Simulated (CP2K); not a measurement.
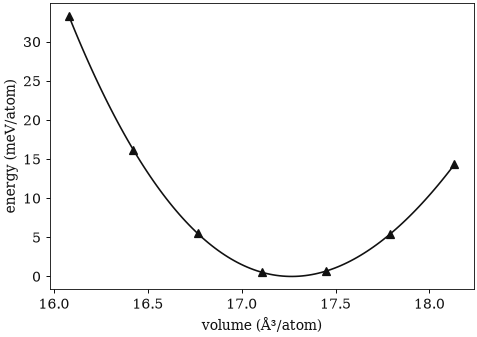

The plot gives the computed energy against volume for Al₂Pd, space group Fm-3m (No. 225).

Structure:
```cif
data_structure
_symmetry_space_group_name_H-M 'P 1'
_symmetry_Int_Tables_number 1
_cell_length_a 4.1713
_cell_length_b 4.1713
_cell_length_c 4.1713
_cell_angle_alpha 60.000
_cell_angle_beta 60.000
_cell_angle_gamma 60.000
_cell_volume 51.32
loop_
_atom_site_label
_atom_site_type_symbol
_atom_site_fract_x
_atom_site_fract_y
_atom_site_fract_z
_atom_site_occupancy
Pd1 Pd 0.00000 0.00000 0.00000 1
Al1 Al 0.75000 0.75000 0.75000 1
Al2 Al 0.25000 0.25000 0.25000 1
```

How it was computed, with CP2K 2026.2: DFT in Gaussian orbitals with a plane-wave density, no spin polarisation; energies at scaled volumes of the given cell, shape and fractions fixed, counted from the fit's minimum, third-order Birch-Murnaghan fit. Level: PBEsol.

| setting | value |
| --- | --- |
| k mesh | 8×8×8 |
| occupations | Fermi–Dirac |
| smearing width | 0.05 eV |
| potentials | GTH PBE with UZH TZVP basis |
| density cutoff | 6803 eV |
| program settings | ngrids 5, basis sets Pd TZVP-MOLOPT-PBE-GTH-q18, basis sets Al TZVP-MOLOPT-PBE-GTH-q3, cutoff ry 500 Ry, rel cutoff ry 60 Ry |

From this curve and the settings, what does the calculation give for the pressure at the same points?

The pressure falls from 9.58 GPa at volume 16.08 Å³/atom to −5.06 GPa at 18.13 Å³/atom, and changes sign near 17.27 Å³/atom.

```json
{"volume (Å³/atom)": "16.08", "pressure (GPa)": "9.58"}
{"volume (Å³/atom)": "16.42", "pressure (GPa)": "6.44"}
{"volume (Å³/atom)": "16.76", "pressure (GPa)": "3.62"}
{"volume (Å³/atom)": "17.11", "pressure (GPa)": "1.09"}
{"volume (Å³/atom)": "17.45", "pressure (GPa)": "-1.19"}
{"volume (Å³/atom)": "17.79", "pressure (GPa)": "-3.23"}
{"volume (Å³/atom)": "18.13", "pressure (GPa)": "-5.06"}
```

Time and hardware: the PBEsol equation of state behind this (3 atoms in its input) needed 7.7 min on one thread of Arm Neoverse V2. The host was shared with other jobs.
